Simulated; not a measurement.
# Rb: electrical resistivity against temperature

Rb (space group Im3̄m, No. 229), a = 5.672 Å. Computed with PBE: phonons by linear response on 3 × 3 × 3 wavevectors and couplings interpolated to a 12 × 12 × 12 mesh, at the computed lattice constants.

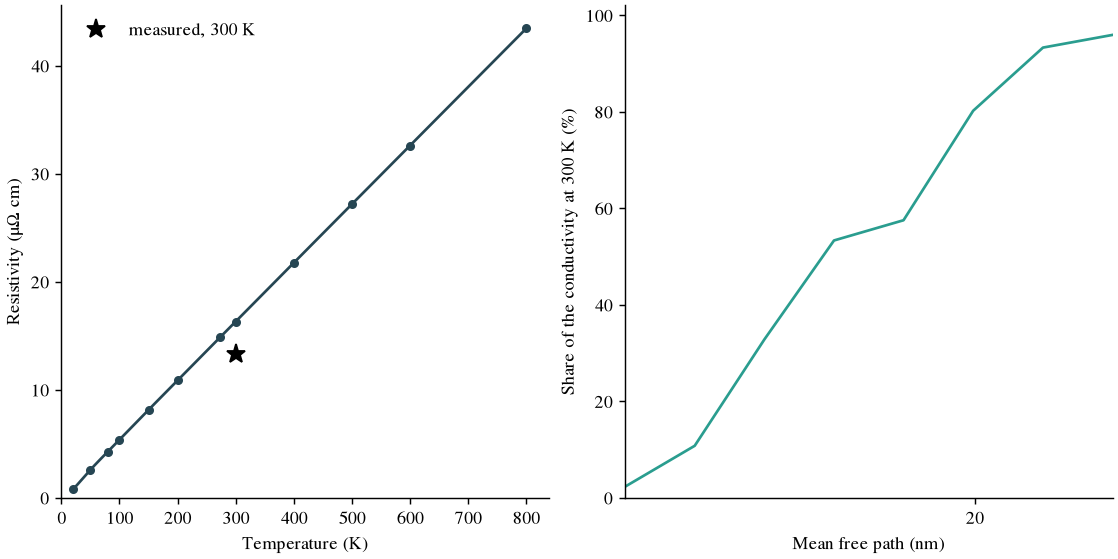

At 300 K scattering by phonons gives 16.3 μΩ cm. The measured resistivity of Rb is 13.3 μΩ cm, so the calculation is 23 % too high. Above room temperature the resistivity rises as T to the power 1.00, in proportion to T, as the number of phonons does. At 300 K electrons with mean free paths under 16 nm carry half of the current; wires thinner than that conduct clearly worse than the bulk. Between the two finest meshes of electron states the value at 300 K still changes by 8 %. Impurities, defects and surfaces, which add to the resistivity of a real sample, are left out.

Run time: 56 s on 4 threads of Intel Xeon Platinum 8559C (Emerald Rapids), shared host (DFPT phonons and electron-phonon coupling, PBE, Rb, 1 atom, k-mesh 9×9×9, cutoff 420 eV, q-mesh 3×3×3, dense mesh 12×12×12).
